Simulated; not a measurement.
# H_O (−1) in a 96-atom cell of HfO2 (P2_1/c), part 2 of 2

How does the lattice of HfO2 (P2_1/c) respond to H_O at charge −1, and which states lie at the filling edge? The model is a cell of 96 host atoms with 1 O taken out and 1 H put in.

Plane-wave PAW DFT, r2SCAN; relaxation and single points of a defect supercell at fixed charge in a uniform background.

So far: The structure; Geometry, r2SCAN.

## Step 3: Levels and charges at this geometry

Level of this step: plane-wave PAW DFT, r2SCAN; single point of a charged defect supercell on the structure relaxed with r2SCAN; PAW set soft_1.

Defect states can disperse in a cell of this size, so the energy is taken again at a 2×2×2 shifted mesh, on the relaxed structure. This run also reports how far each state near the gap is spread, and the spin density at the nuclei.

The sampling is now a 2×2×2 shifted mesh.

Input file qm1_M2.point/input.yaml:

```yaml
crystal:
  checkpoint: "../qm1_M2.relax.run"
  host: checkpoint
total_charge: -1
basis:
  ecutwfc: 500
  xc_grid: 2
hamiltonian:
  xc: r2scan
  pseudopotentials: { kind: paw, paw: { folder: soft_1 } }
kpoints:
  mp_grid: { grid: [2, 2, 2], shift: [0.5, 0.5, 0.5] }
magnetization:
  spin_polarized: true
  initial_magnetization: 2
  spin_locking: { lock_magnetization: hard }
scf:
  occupations: { method: fermi_dirac, width: 0.01 }
  max_iter: 100
output:
  forces: true
  eigenvalues: true
  charged_corrections:
    epsilon: [[5.04, 0.0, 0.14], [0.0, 5.07, 0.0], [0.14, 0.0, 4.75]]
    static_epsilon: [[20.65, 0.0, 1.35], [0.0, 18.84, 0.0], [1.35, 0.0, 15.26]]
    defect_position: [0.534971, 0.583262, 0.422132]
  eigenstates: { localisation: true }
  populations: true
  efg: {}
checkpoint:
  read: "../qm1_M2.relax.run"
  write: "../qm1_M2.point.run"
  compress: false
  write_wavefunctions: false
  write_every: 100000
```

The run is started by

```sh
dft run input.yaml --threads 5 --pin off --max-ram 37683MiB --backend cuda --events-out ev --progress --plain --runs-dir out
```

Numbers of over 12 decimals in the logs are rounded to 6 here.

The log of the run:

```text
[...]
crystal.checkpoint: the structure is that of <dir>, a `relax` run, at its step 12: its result, under r2scan at a charge of -1 e; 96 atoms read, 0 with a starting moment; crystal.structure_sha256 for this input is
Hf: output.efg is read without spin–orbit coupling, which moves field gradients at and beside such atoms by some per cent and up to a factor of two; PAW files take it under magnetization.noncollinear and magnetization.spin_orbit
[...]
concurrent solve slots: 4 of 5 are kept, ahead of what memory takes: no pass of the eigensolver takes more rounds on 4
[...]
GPU FFT provider: cuFFT
GPU libraries: cuBLAS 13.8.2, cuFFT 12.4.0, cuSOLVER 12.3.4
Crystal: 96 atoms, lattice volume = 1107.655 Å³
Basis set: ecut = 500 eV, 28081 PW (Γ), exchange–correlation on 150×160×160 points (8 copies of the dense FFT grid, shifted against one another)
Bands: 729, of which v1, the nominal top of the filled ones, is band 606 counted from 1 (605 counted from 0)
Symmetry: 1 space group operations
[...]
k-points: 4 of 8 (time reversal used)
[...]
Stability of the state it starts from, as read at its close in the collinear treatment: not read, because the mixer in use, unlike msr1, does not test its closes by its own steps (another_mixer); its run was given moments
Starting moments: Σ|m| = 2 μB on 96 of 96 sites; this step starts from the density that it was given
[...]
GPU buffer pool allocated for 480000 grid points (all kernels)
[...]
SCF iter  10: F=-539495.422326 eV  HF=-539495.422326 eV  |F-HF|=1.75e-9  |Δ(HF+E_count)|=   1.76e-8  Δρ=1.23e-6 (↑1.12e-6 ↓1.23e-6)  dr2=5.88e-8  dr2_τ=5.26e-10  dr2_m=6.24e-10  M=2.000 μB ∫|m|=2.109 μB  ethr=8.25e-12  ⟨swp⟩=4.2  Hψ=16556  notcnv=0
SCF 1 converged in 10 iterations: F = -539495.422326 eV  dr2 = 5.88e-8
[...]
some or all of what a close reads of its open shells is tried by no SCF: some or all of their fillings by name were not asked, since the model of its bands would take too long in so large a cell. [...]
this state was not tested for a lower state beside it, because the mixer in use, unlike msr1, does not test its closes by its own steps (another_mixer; see scf.mixing.algorithm and scf.lower_state_search)
SCF converged after 10 iterations
Magnetization: 2.0000 μB (607.0000 up, 605.0000 down)
Absolute magnetization: 2.1386 μB (∫|ρ↑−ρ↓|, with the PAW one-centre terms)
[...]
Per-site moments (μB) at R_I (Å): [(0.026327, 0.843961), (0.103440, 0.846973), (0.00653533, 0.841111), [... 93 left out ...]
Free energy (F): -539495.422326 eV
[...]
Internal energy: -539495.422324 eV  (E = F + TS)
E sigma→0 (E₀):  -539495.422325 eV
Entropy (-TS):   -0.000002 eV (-0.000 meV/atom)
Fermi energy:    17.173424 (↑ 17.216028, ↓ 14.848545) eV
[...]
--- Forces (eV/Å), atoms counted from 1 ---
  atom   1  Hf    -0.00774400     0.00076226    -0.02589604
  atom   2  Hf    -0.04957036     0.01889030    -0.02448102
  [... 8 atoms left out ...]
  atom  11  O      0.00103293     0.01314668     0.01020461
  [... 10 atoms left out ...]
  atom  22  O     -0.01178800    -0.01655115    -0.02013178
  [... 12 atoms left out ...]
  atom  35  O     -0.00981241     0.00317084     0.00057569
  [... 37 atoms left out ...]
  atom  73  Hf    -0.01746107    -0.00090555     0.00624303
  [... 7 atoms left out ...]
  atom  81  O     -0.00329150    -0.00942295     0.01605827
  [... 2 atoms left out ...]
  atom  84  H      0.00839648     0.01767230     0.00070430
  [... 3 atoms left out ...]
  atom  88  Hf     0.06336607     0.00598379     0.01661740
  [... 2 atoms left out ...]
  atom  91  O      0.00746859     0.01308171    -0.00979052
  [... 1 atom left out ...]
  atom  93  O      0.00671645    -0.01970886    -0.01888097
  [... 3 atoms left out ...]
  max |Σ_I F_I| component: 1.83e-3 eV/Å
--- PAW observables at the nuclei: V_zz in 10²¹ V/m², potentials from the cell's mean, atoms counted from 1 ---
  [... 2 lines on atoms farther from the defect left out ...]
  atom   2  Hf V_zz =   +22.246433   η = 0.6430   by run symmetry: allowed
            electrostatic potential = -14185.227706 V   contact ρ = 8672046.887580 e/Å³   contact ρ_s (e/Å³): all electrons -1.473136, valence -1.816422
  [... 16 lines on atoms farther from the defect left out ...]
  atom  11  O  V_zz =    +1.311220   η = 0.8227   by run symmetry: allowed
[...]
atom  22  O  V_zz =    -1.969901   η = 0.9703   by run symmetry: allowed
[...]
atom  35  O  V_zz =    -1.272118   η = 0.9250   by run symmetry: allowed
[...]
atom  73  Hf V_zz =   +25.765301   η = 0.3182   by run symmetry: allowed
[...]
atom  81  O  V_zz =    -1.102078   η = 0.9511   by run symmetry: allowed
[...]
atom  84  H  V_zz =    -0.701591   η = 0.7290   by run symmetry: allowed
[...]
atom  88  Hf V_zz =   +23.293678   η = 0.4930   by run symmetry: allowed
[...]
atom  91  O  V_zz =    +1.405106   η = 0.9857   by run symmetry: allowed
[...]
atom  93  O  V_zz =    -1.517535   η = 0.6157   by run symmetry: allowed
[...]
F Makov-Payne    = n/a  (the rows are of the electrons' constant alone; dft place-levels tells what screens the charge)
[...]
--- Band table (eV; the first three rows and the last of 8) ---
[...]
[... further k-points left out ...]
--- Löwdin populations: 96 sites ---
  site symbol       q [e]    m [muB]
     0     Hf     24.5464     0.0844
     1     Hf     24.7015     0.3266
  [... 8 atoms left out ...]
    10      O      6.6731     0.0024
  [... 10 atoms left out ...]
    21      O      6.6649    -0.0081
  [... 12 atoms left out ...]
    34      O      6.6880     0.0020
  [... 37 atoms left out ...]
    72     Hf     24.7391     0.4641
  [... 7 atoms left out ...]
    80      O      6.6678     0.0067
  [... 2 atoms left out ...]
    83      H      1.2901    -0.0051
  [... 3 atoms left out ...]
    87     Hf     24.5885     0.0757
  [... 2 atoms left out ...]
    90      O      6.7049     0.0086
  [... 1 atom left out ...]
    92      O      6.6869     0.0051
  [... 3 atoms left out ...]
  spilling = 0.002713 (of n_electrons = 1212.000000)
```

Run time: 45 s. Hardware: 1 × NVIDIA H100 80GB HBM3 with 5 threads of AMD EPYC 7R13 (Zen 3), shared host; peak memory 5.2 GiB; 3 min of CPU time.

In the SCF lines HF is the Harris–Foulkes energy and dr2 the Hartree energy of the density residual, in eV; the loop may stop once dr2 is under the threshold and the program's other checks hold. Hψ counts applications of the Hamiltonian.

Under r2SCAN at a 2×2×2 shifted mesh the largest force component on this structure is 0.06 eV/Å.

States next to the filling edge at the first k-point, on the run's own zero (eigenstates.tsv). The participation number counts the atoms that a state is spread over, of 96; bands count from 0.

```
spin  band  energy (eV)  occupation  participation  largest share on  share
down   599       12.074        1.00           43.1               O57   0.07
down   600       12.096        1.00           41.2               O35   0.05
down   601       12.155        1.00           59.3               O60   0.03
down   602       12.203        1.00           32.3               O71   0.05
down   603       12.330        1.00           19.1               O47   0.08
down   604       12.447        1.00           19.4               O59   0.08
down   605       17.292        0.00           46.8              Hf73   0.07
down   606       17.343        0.00           57.5              Hf85   0.04
down   607       17.425        0.00           57.3              Hf27   0.04
down   608       17.525        0.00           58.7               Hf2   0.04
down   609       17.651        0.00           59.0              Hf14   0.04
  up   601       12.149        1.00           59.4               O60   0.03
  up   602       12.197        1.00           31.6               O59   0.05
  up   603       12.322        1.00           18.8               O47   0.09
  up   604       12.444        1.00           19.3               O59   0.08
  up   605       16.606        1.00            9.6              Hf73   0.27
  up   606       17.102        1.00           19.1               Hf2   0.18
  up   607       17.328        0.00           57.9              Hf61   0.04
  up   608       17.437        0.00           57.7               Hf3   0.04
  up   609       17.558        0.00           51.0              Hf73   0.05
  up   610       17.604        0.00           53.5               Hf2   0.04
  up   611       17.675        0.00           58.7              Hf85   0.04
```

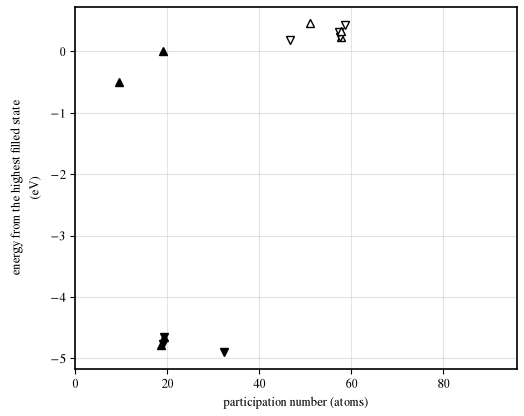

States next to the filling edge at the first k-point: energy against spread. Filled marks are occupied, open marks empty; triangles up and down are the spins.

Under r2SCAN at the first k-point of a 2×2×2 shifted mesh, the highest filled state is spin up, spread over 19 of 96 atoms, and the lowest empty one, 0.19 eV above it, is spin down, spread over 47 of 96 atoms.

Löwdin populations of the atoms near the centre, and their excess over far atoms of the same element, which can also hold differences between inequivalent host sites (the log counts sites from 0):

```
atom  distance from the centre (Å)  electrons  excess
 H84                          0.12      1.290       -
Hf73                          2.04     24.739   0.226
 Hf2                          2.14     24.702   0.188
Hf88                          2.19     24.588   0.075
 O91                          2.46      6.705   0.001
 O22                          2.52      6.665  -0.039
 O35                          2.76      6.688  -0.016
 O81                          2.77      6.668  -0.036
```

The largest moments in the atoms' spheres: Hf73 0.15, Hf2 0.10, Hf50 0.05, Hf15 0.03, O78 0.03, Hf1 0.03 μB.

Isotropic hyperfine couplings from the contact spin densities (Fermi contact term with core polarisation, no dipolar part), the largest:

```
atom  isotope  distance from the centre (Å)  contact spin density (e/Å³)  A (MHz)
Hf73    177Hf                          2.04                        -1.85    -24.9
 Hf2    177Hf                          2.14                        -1.47    -19.8
Hf50    177Hf                          3.51                       -0.880    -11.8
 H84       1H                          0.12                      -0.0331    -11.0
Hf75    177Hf                          5.18                        0.731      9.8
Hf15    177Hf                          4.53                       -0.598     -8.0
 Hf1    177Hf                          5.43                       -0.515     -6.9
Hf51    177Hf                          5.79                        0.505      6.8
Hf16    177Hf                          6.58                        0.452      6.1
Hf40    177Hf                          4.83                        0.444      6.0
```

From the caveats of place-levels on the r2SCAN run of this state at a 2×2×2 shifted mesh, each cut to its opening words:

- charge −1 (2 μB): it parts from the run at its places by a charge that spreads by about 2.3 Å along one vector (1.7 Å or more is wide), by its potential at epsilon [[5.04, 0, [...]
- charge −1 (2 μB): flagged: stability check not made

## Step 4: What came out

```json
{
  "charge": "−1",
  "total moment": "2.00 μB, locked in the input",
  "energy over the lowest state of this charge, uncorrected": "0.22 eV",
  "energy gained in the first finished relaxation of this state as set up": "2.02 eV, from the randomly displaced start",
  "largest displacement from the ideal sites": "0.14 Å",
  "neighbours of H84": "Hf 2.10, Hf 2.10, Hf 2.16, O 2.46, O 2.50, O 2.67 Å",
  "move of H84 off its site": "0.12 Å",
  "highest filled state at the first k-point": "spin up, spread over 19 of 96 atoms",
  "lowest empty state at the first k-point": "0.19 eV above it, spin down, spread over 47 of 96 atoms"
}
```

At charge −1 the cell relaxes by 2.02 eV from its start (a figure that depends in part on that start) in its first finished relaxation; after the last one (r2SCAN) atoms stand up to 0.14 Å from the ideal sites; at the first k-point the highest filled state is spread over 19 of 96 atoms and the lowest empty one lies 0.19 eV above it. place-levels (r2SCAN) holds charge −1 at 0 μB (lowest) and 2 μB (0.21 eV over the lowest), and puts (0/−1) at 4.56 eV above the valence top, with a gap of 4.60 eV. Another run of this charge, with another spin or start, lies 0.22 eV lower under r2SCAN at a 2×2×2 shifted mesh, so this is not the ground state. The energy fell by 2.016 eV from the randomly displaced start; against the sites as typed, O78 ends farthest off, by 0.14 Å, once the mean shift is taken out. Under r2SCAN the spin or a carrier reads as spread out; as far as it is, those hyperfine couplings shrink as the cell grows and aren't those of a centre alone. Keep in mind: r2SCAN makes the gap too small and tends to spread out bound carriers; spin–orbit coupling, which can matter with heavy atoms, is left out.

[Logs are printed without paths, hosts, clocks, repeated set-up lines and the standing remarks that a program may print on its own settings, such as how far it seeks lower states.]

[Hosts, paths, dates, database ids (printed as entryN), source tags and the programs' standing remarks are cut or masked in the printed files.]

[A defect's name tells the site on which it was built; relaxed atoms can leave that site.]

[For some hosts the program warned that the k-mesh of the response run may be too coarse for force constants and the static dielectric constant; such warnings are not shown here.]
